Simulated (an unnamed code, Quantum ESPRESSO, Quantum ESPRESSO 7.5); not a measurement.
# Zn(0001), 4 layers: capacitance across a vacuum gap

Aim: potential against charge for Zn(0001), 4 layers facing a metal electrode, and the capacitance that follows.

Program: Quantum ESPRESSO 7.5. Level of theory: plane-wave DFT, PBEsol, GBRV ultrasoft pseudopotentials (geometry by the unnamed code with PAW datasets; geometry under PBE). Results are calculated unless marked as measured.

Experimental background.

“Anisotropic work function of elemental crystals” (2019, arxiv:1902.07811) quotes from earlier work for Zn (polycrystalline sample, no single face): work function, loosely compared (polycrystalline sample, no single face) 4.33 eV.

### Step 1. The starting structure

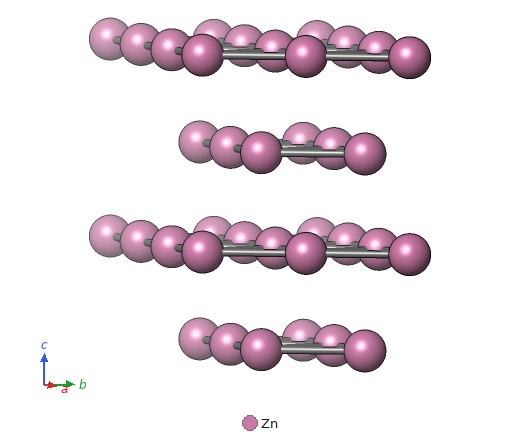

Start, viewed from the side, with the c axis up; zinc pink. 3×2×1 cells are drawn. Some periodic images of atoms are drawn too.

The cell holds 4 atoms: 4 Zn. Its edges and angles: a = 2.660 Å, b = 2.660 Å, c = 22.405 Å, α = 90.0°, β = 90.0°, γ = 60.0°. It derives from Zn. Vacuum lies along c.

### Step 2. Relaxation with the unnamed code

The geometry comes first, from a plane-wave PAW code, so that the later runs on this slab share one structure.

The input, input.yaml:

```yaml
crystal:
  lattice:
    - [2.66, 0.0, 0.0]
    - [1.33, 2.3036275741, 0.0]
    - [0.0, 0.0, 22.40544]
  atoms:
    - { symbol: Zn, position: [0.6666666667, 0.6666666667, 0.3347401345] }
    - { symbol: Zn, position: [0.0, 0.0, 0.4449133782] }
    - { symbol: Zn, position: [0.6666666667, 0.6666666667, 0.5550866218] }
    - { symbol: Zn, position: [0.0, 0.0, 0.6652598655] }
kpoints:
  mp_grid: { grid: [12, 12, 1] }
hamiltonian:
  xc: pbe
scf:
  occupations: { method: fermi_dirac, width: 0.1 }
  convergence: { dr2_threshold: 1.0e-08 }
efield:
  axis: 3
  dipole_correction: true
  ramp_position: 0.97
  ramp_width: 0.04
relax:
  f_tol: 0.01
  constraints: [{ sites: [0, 1] }]
output:
  write_potential: true
  write_density: true
  volumetric_format: npy
```

Launch:

```bash
dft run input.yaml --threads 4 --pin off --max-ram 8192MiB --backend cpu --events-out ev --progress --plain --runs-dir out
```

Numbers of over 12 decimals in the logs are rounded to 6 here.

Output:

```text
Engine: dft, aarch64-unknown-linux-gnu
Pseudopotentials: kind: paw
Pseudopotential: Zn, paw, valence charge 12, recommended cutoff 420 eV (normal), Zn.paw
Functional definition: PBE
  parameter kappa = 0.804
  parameter beta = 0.066725
  exchange = pbe_x(kappa = kappa, mu = beta*pi^2/3)
  correlation = pbe_c(beta = beta)
Crystal: 4 atoms, lattice volume = 137.293 Å³
Basis set: ecut = 420 eV, 2757 PW (Γ), exchange–correlation on 36×36×300 points (8 copies of the dense FFT grid, shifted against one another)
Bands: 29, of which v1, the nominal top of the filled ones, is band 24 counted from 1 (23 counted from 0)
Symmetry: 6 space group operations
k-points: 19 of 144 (time reversal used)
Non-local potential: Zn, projectors of the file, l = 0: 2, l = 1: 2, l = 2: 3, l = 3: 1
PAW form: soft (Blöchl's): semilocal exchange-correlation on the pseudo side does not see the compensation charge
PAW one-centre angular grid: Zn, 590 points (default); XC on 64 Gauss nodes
Initial density: superposition of atomic densities (neutral atoms: chi_scale 0, normalization atom), corrected by the library's trained network
Initial wavefunctions: pseudopotential atomic-orbital guess
Functional: x = pbe(κ = 0.804, μ = 0.219515), c = pbe(β = 0.066725)
SCF iter   1: F=—  HF=-13275.911500 eV  |F-HF|=—  |Δ(HF+E_count)|=         —  Δρ=1.70e-3  dr2=2.84e-2  ethr=1.77e-3  p=0.001 e·Å  D=8.92e-4 V/Å  ΔV_dip=-0.02 eV  dr2_dipole=5.07e-5  V_vac-E_F(+/−)=3.76/3.78 eV  ⟨swp⟩=9.7  Hψ=3234  notcnv=0
efield: sawtooth ramp at fractional position 0.9700 (set: `efield.ramp_position`, or a place that a band, a saddle search or an elastic batch's reference lends), width 0.0400; the density the first Hamiltonian is built on has a dipole p = 0.001 e·Å; the dipole correction subtracts the counter field D = 8.92e-4 V/Å, which shifts the + side's vacuum level by -0.02 eV against the − side's; the planar-averaged density in the ramp window peaks in size at 3.0e-5 e/Å³
preconditioner: auto → LDOS  [metal: Δε(μ)=0.040 eV  Ē_g=10.208 eV  σ=0.100 eV  W_gap=0.10  n_scr=16 (ndim 8)  ℏωp=22.0 eV  f_vac=0.513  D(μ)=1.12/eV (n_scr^D=8)  β→1.0]
SCF iter   2: F=—  HF=-13275.913762 eV  |F-HF|=—  |Δ(HF+E_count)|=   2.26e-3  Δρ=2.15e-3  dr2=1.09e-2  ethr=5.92e-5  p=-0.000 e·Å  D=-1.15e-4 V/Å  ΔV_dip=0.00 eV  dr2_dipole=1.36e-8  V_vac-E_F(+/−)=3.91/3.90 eV  ⟨swp⟩=2.0  Hψ=1239  notcnv=0  defer=1
SCF iter   3: F=—  HF=-13275.910796 eV  |F-HF|=—  |Δ(HF+E_count)|=   2.97e-3  Δρ=5.67e-4  dr2=4.26e-4  ethr=2.26e-5  p=0.000 e·Å  D=2.19e-5 V/Å  ΔV_dip=-0.00 eV  dr2_dipole=4.82e-7  V_vac-E_F(+/−)=3.88/3.88 eV  ⟨swp⟩=2.0  Hψ=1037  notcnv=0  defer=1
SCF iter   4: F=—  HF=-13275.910779 eV  |F-HF|=—  |Δ(HF+E_count)|=   1.65e-5  Δρ=4.15e-4  dr2=1.93e-4  ethr=8.88e-7  p=0.000 e·Å  D=5.12e-6 V/Å  ΔV_dip=-0.00 eV  dr2_dipole=1.18e-7  V_vac-E_F(+/−)=3.87/3.87 eV  ⟨swp⟩=3.7  Hψ=1369  notcnv=0  defer=1
SCF iter   5: F=—  HF=-13275.910716 eV  |F-HF|=—  |Δ(HF+E_count)|=   6.38e-5  Δρ=8.68e-5  dr2=9.87e-6  ethr=4.03e-7  p=-0.000 e·Å  D=-6.19e-6 V/Å  ΔV_dip=0.00 eV  dr2_dipole=2.76e-8  V_vac-E_F(+/−)=3.88/3.88 eV  ⟨swp⟩=2.0  Hψ=988  notcnv=0  defer=1
SCF iter   6: F=—  HF=-13275.910701 eV  |F-HF|=—  |Δ(HF+E_count)|=   1.42e-5  Δρ=1.13e-5  dr2=1.71e-7  ethr=2.06e-8  p=-0.000 e·Å  D=-3.15e-6 V/Å  ΔV_dip=0.00 eV  dr2_dipole=1.43e-9  V_vac-E_F(+/−)=3.88/3.88 eV  ⟨swp⟩=2.0  Hψ=1006  notcnv=0  defer=1
SCF iter   7: F=-13275.910702 eV  HF=-13275.910702 eV  |F-HF|=7.04e-9  |Δ(HF+E_count)|=   2.66e-7  Δρ=1.71e-6  dr2=3.69e-9  ethr=2.08e-11  p=0.000 e·Å  D=8.70e-7 V/Å  ΔV_dip=-0.00 eV  dr2_dipole=1.30e-10  V_vac-E_F(+/−)=3.88/3.88 eV  ⟨swp⟩=8.8  Hψ=5164  notcnv=0
SCF 1 converged in 7 iterations: F = -13275.910702 eV  dr2 = 3.69e-9
  greatest PAW one-centre occupation: 0.982 electrons in one spin orbital (limit 2), on the Zn atom at site 0 (counted from 0), in its partial waves of l = 2
relax step   1: F+E_penalty+E_count = -13275.91070173 eV  Δ(F+E_penalty+E_count) = +0.000e0 eV  max|allowed force component| = 2.811e-2 eV/Å  Δτ_max = 0.0000 Å  (7 SCF iters, accepted)
Initial density: handed on by an earlier stage of this run
Initial wavefunctions: those handed on with the density
iter 1 solved again at ethr=2.95e-7 eV; its pass at ethr=3.10e-3 eV (dr2=1.42e-4 eV) is discarded
SCF iter   1: F=—  HF=-13275.910999 eV  |F-HF|=—  |Δ(HF+E_count)|=         —  Δρ=2.52e-4  dr2=6.02e-5  ethr=2.95e-7  p=0.000 e·Å  D=8.64e-7 V/Å  ΔV_dip=-0.00 eV  dr2_dipole=2.60e-6  V_vac-E_F(+/−)=3.89/3.89 eV  ⟨swp⟩=3.2  Hψ=2193  notcnv=0  defer=1
efield: sawtooth ramp at fractional position 0.9700 (set: `efield.ramp_position`, or a place that a band, a saddle search or an elastic batch's reference lends), width 0.0400; the density the first Hamiltonian is built on has a dipole p = 0.000 e·Å; the dipole correction subtracts the counter field D = 8.64e-7 V/Å, which shifts the + side's vacuum level by -0.00 eV against the − side's; the planar-averaged density in the ramp window peaks in size at 2.4e-6 e/Å³
preconditioner: auto → LDOS  [metal: Δε(μ)=0.031 eV  Ē_g=10.208 eV  σ=0.100 eV  W_gap=0.08  n_scr=16 (ndim 8)  ℏωp=22.0 eV  f_vac=0.512  D(μ)=1.11/eV (n_scr^D=8)  β→1.0]
SCF iter   2: F=—  HF=-13275.911006 eV  |F-HF|=—  |Δ(HF+E_count)|=   7.14e-6  Δρ=1.73e-4  dr2=3.92e-5  ethr=1.25e-7  p=0.000 e·Å  D=6.43e-4 V/Å  ΔV_dip=-0.01 eV  dr2_dipole=3.06e-6  V_vac-E_F(+/−)=3.87/3.88 eV  ⟨swp⟩=2.0  Hψ=1009  notcnv=0  defer=1
SCF iter   3: F=—  HF=-13275.910999 eV  |F-HF|=—  |Δ(HF+E_count)|=   6.38e-6  Δρ=1.14e-4  dr2=1.20e-5  ethr=8.17e-8  p=0.000 e·Å  D=4.07e-4 V/Å  ΔV_dip=-0.01 eV  dr2_dipole=7.35e-7  V_vac-E_F(+/−)=3.87/3.88 eV  ⟨swp⟩=2.0  Hψ=1001  notcnv=0  defer=1
SCF iter   4: F=—  HF=-13275.910992 eV  |F-HF|=—  |Δ(HF+E_count)|=   7.09e-6  Δρ=1.54e-5  dr2=4.55e-7  ethr=2.51e-8  p=0.000 e·Å  D=4.36e-4 V/Å  ΔV_dip=-0.01 eV  dr2_dipole=3.03e-8  V_vac-E_F(+/−)=3.87/3.88 eV  ⟨swp⟩=2.0  Hψ=941  notcnv=0  defer=1
SCF iter   5: F=—  HF=-13275.910995 eV  |F-HF|=—  |Δ(HF+E_count)|=   2.28e-6  Δρ=5.98e-6  dr2=6.25e-8  ethr=9.48e-10  p=0.000 e·Å  D=4.75e-4 V/Å  ΔV_dip=-0.01 eV  dr2_dipole=1.25e-8  V_vac-E_F(+/−)=3.87/3.88 eV  ⟨swp⟩=2.1  Hψ=976  notcnv=0  defer=1
SCF iter   6: F=-13275.910995 eV  HF=-13275.910995 eV  |F-HF|=1.78e-9  |Δ(HF+E_count)|=   3.13e-8  Δρ=1.12e-6  dr2=5.42e-9  ethr=2.08e-11  p=0.000 e·Å  D=4.75e-4 V/Å  ΔV_dip=-0.01 eV  dr2_dipole=1.12e-9  V_vac-E_F(+/−)=3.87/3.88 eV  ⟨swp⟩=8.3  Hψ=4920  notcnv=0
SCF 2 converged in 6 iterations: F = -13275.910995 eV  dr2 = 5.42e-9
  greatest PAW one-centre occupation: 0.982 electrons in one spin orbital (limit 2), on the Zn atom at site 3 (counted from 0), in its partial waves of l = 2
relax step   2: F+E_penalty+E_count = -13275.91099458 eV  Δ(F+E_penalty+E_count) = -2.928e-4 eV  max|allowed force component| = 5.642e-3 eV/Å  Δτ_max = 0.0182 Å  (6 SCF iters, accepted)
NSCF: frozen V_eff on 19 k-points
the band table was solved once a step of the walk had ended and its energy, with any forces and stress, was formed, with the checks that follow a solve (2739 applications of the Hamiltonian). They found nothing against the state; the energy, forces and stress were not computed again (output.eigenvalues in the input reference)
WARN: The output density's exchange-correlation potential varies sharply where the density is thin. Do not read a vacuum level from v_tot or v_xc, or from such a field of the output density. On a cell that repeats whose density bears no net charge and no dipole along the vacuum's axis use v_es (v_loc + v_h of the components); under efield.dipole_correction with no amplitude use v_es + v_field, which holds any externa [...]
SCF converged after 6 iterations
Free energy (F): -13275.910995 eV
Harris-Foulkes:  -13275.910995 eV  (|F-HF|=1.78e-9)
Internal energy: -13275.875749 eV  (E = F + TS)
E sigma→0 (E₀):  -13275.893372 eV
Entropy (-TS):   -0.035245 eV (-8.811 meV/atom)
Fermi energy:    2.811666 eV
Dipole field:    D = 0.000421 V/Å  (p = 0.000319 e·Å, saw-weighted, corrected)
Work function:   Φ+ = 3.8733 eV   Φ− = 3.8827 eV
Levels:          The Fermi level and band energies are counted from a zero that moves with the ramp; work functions are not
--- Per-component energies (eV) ---
  E_band       = -203.318462
  E_kinetic    = 522.507472
  E_local      = -47300.397234  (includes V_loc(G=0)·N_el)
  E_nonlocal   = 2441.960823
  E_hartree    = 22954.232138
  E_xc         = -549.693730
  E_vxc        = -208.816781  (∫ρ·V_xc dr)
  E_paw        = -7299.185274  (= ΣΔE_a)
  E_vpaw       = -1567.032491  (= ΣTr[D̂ρ^β])
  E_aug_tail   = -0.001482  (compensation charges beyond the density's cutoff)
  E_efield     = 0.000000  (sawtooth field / dipole correction)
  E_vefield    = -0.004624  (∫n·V_field dr)
  E_ewald      = 15954.701539
  E_smearing   = -0.035245  (= −TS)
  E_closure    = 0.000000  (closes the sum)
  Σ components = -13275.910995   (vs F -13275.910995, Δ=0.00e0)
--- Forces (eV/Å), atoms counted from 1 ---
  atom   1  Zn    -0.00000000     0.00000000    -0.02870747
  atom   2  Zn     0.00000000     0.00000000     0.02410040
  atom   3  Zn    -0.00000000     0.00000000    -0.00104173
  atom   4  Zn     0.00000000     0.00000000     0.00564164
  max |Σ_I F_I| component: 7.15e-6 eV/Å
--- Band table (eV; the first three rows and the last of 19) ---
  k-point 0: bands = [... 20 lower, -4.3250, -4.3250, -4.0713, -2.0089, 0.1769, 3.2029, 5.6099, 6.6362, ... 1 higher]
  k-point 1: bands = [... 20 lower, -4.3365, -4.3301, -3.8505, -1.8575, 0.4480, 3.4038, 5.7996, 6.8338, ... 1 higher]
  k-point 2: bands = [... 20 lower, -4.3483, -4.3431, -3.3739, -1.3983, 1.2138, 4.0032, 6.3680, 7.4250, ... 1 higher]
  k-point 18: bands = [... 20 lower, 2.9330, 2.9442, 3.1377, 3.8323, 3.8483, 4.1156, 5.4523, 5.5428, ... 1 higher]
--- Relaxed structure (2 steps of the walk, 2 accepted, 0 SCFs on fresh bases) ---
  F+E_penalty+E_count = -13275.91099458 eV   max|allowed force component| = 5.642e-3 eV/Å
  atoms:
    - { symbol: Zn, position: [0.666667, 0.666667, 0.334740] }
    - { symbol: Zn, position: [0.0, 0.0, 0.4449133782] }
    - { symbol: Zn, position: [0.666667, 0.666667, 0.555131] }
    - { symbol: Zn, position: [0, 0.0, 0.666071] }
```

Wall time 3.9 s (4 threads of Arm Neoverse V2, shared host); peak memory 0.41 GiB; 15 s of CPU time.

Relaxation path:

```tsv
step	energy less that of the first step (eV)	largest force component (eV/Å)
1	0.0000	0.0281
2	-0.0003	0.0056
```

The atoms that moved most (Å):

```tsv
atom	dx	dy	dz	length
Zn4	0.000	0.000	0.018	0.018
```

The relaxed structure:

```cif
data_structure
_symmetry_space_group_name_H-M 'P 1'
_symmetry_Int_Tables_number 1
_cell_length_a 2.6600
_cell_length_b 2.6600
_cell_length_c 22.4054
_cell_angle_alpha 90.000
_cell_angle_beta 90.000
_cell_angle_gamma 60.000
_cell_volume 137.29
loop_
_atom_site_label
_atom_site_type_symbol
_atom_site_fract_x
_atom_site_fract_y
_atom_site_fract_z
_atom_site_occupancy
Zn1 Zn 0.66667 0.66667 0.33474 1
Zn2 Zn 0.00000 0.00000 0.44491 1
Zn3 Zn 0.66667 0.66667 0.55513 1
Zn4 Zn 0.00000 0.00000 0.66607 1
```

 Held were the atoms numbered 1 and 2; the forces quoted are those on the free ones.

Numbers from this step:

- free energy: -13275.9110 eV
- energy at zero smearing: -13275.8934 eV
- smearing term TS: 0.03525 eV
- Fermi energy: 2.812 eV
- symmetry operations: 6
- work function of the upper face: 3.873 eV
- work function of the lower face: 3.883 eV
- dipole along the normal: 3.19e-4 e·Å

(Part 1 of 6 ends here.)

[Logs are printed without paths, hosts, clocks, repeated set-up lines and the standing remarks that a program may print on its own settings, such as how far it seeks lower states.]

[Hosts, paths, dates, database ids (printed as entryN), source tags and the programs' standing remarks are cut or masked in the printed files.]

[Maps of the electrostatic potential energy from the unnamed code leave out the sawtooth potential of an applied field or a dipole correction, so their vacuum need not be flat; planar profiles and work functions include it.]
